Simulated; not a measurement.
# Which transitions make the dielectric constant of GaSb?

GaSb (space group F4̄3m, No. 216); a = 6.118 Å. The program computed the response with r²SCAN, for independent particles, on a mesh of 10 × 10 × 10 k-points with the bands interpolated in between, with Gaussian lines of 0.17 eV full width.

All transitions between bands add to the electrons' share of the dielectric constant, ε∞, each weighted by the inverse of its energy.

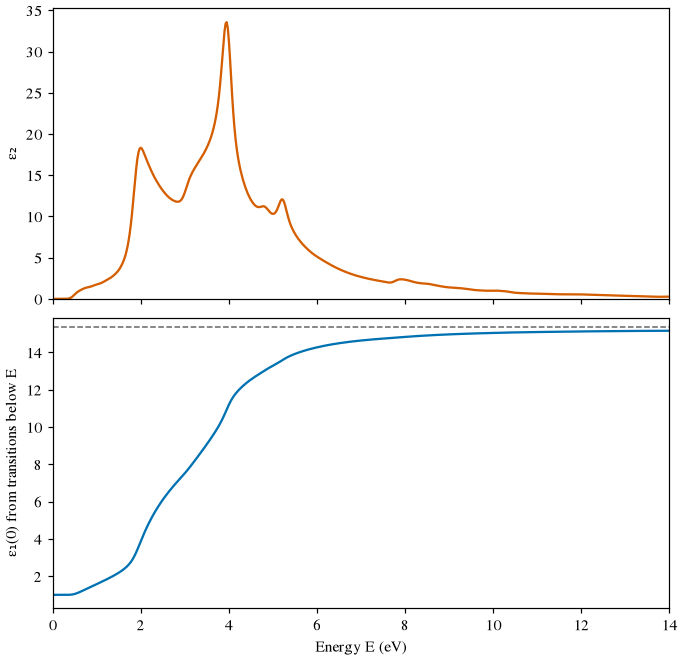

The lower curve adds up the transitions by ε₁(0) = 1 + (2/π) ∫ ε₂(E)/E dE, from zero to the energy on the axis. The dashed line marks where the run's own curve of ε₁ starts, 15.36. Half of what exceeds 1 is reached at 3.2 eV; transitions above 8 eV add 0.53. The integral ends at 15.16, so a small part comes from transitions beyond the plot. Weighted with E instead of 1/E, the same integral counts electrons: up to 14 eV it comes to 8.4 electrons for each GaSb.

Local fields, left out here, as a rule lower ε∞. r²SCAN as a rule gives too small a gap, while the missing spin–orbit coupling, sizeable for Sb, as a rule widens it.

Measured cost: 13 s on 4 threads of Intel Xeon Platinum 8375C at 2.90GHz (Ice Lake), shared host (SCF, optical response and bands, r2SCAN, GaSb, 2 atoms, k-mesh 6×6×6, cutoff 500 eV, dense mesh 10×10×10).
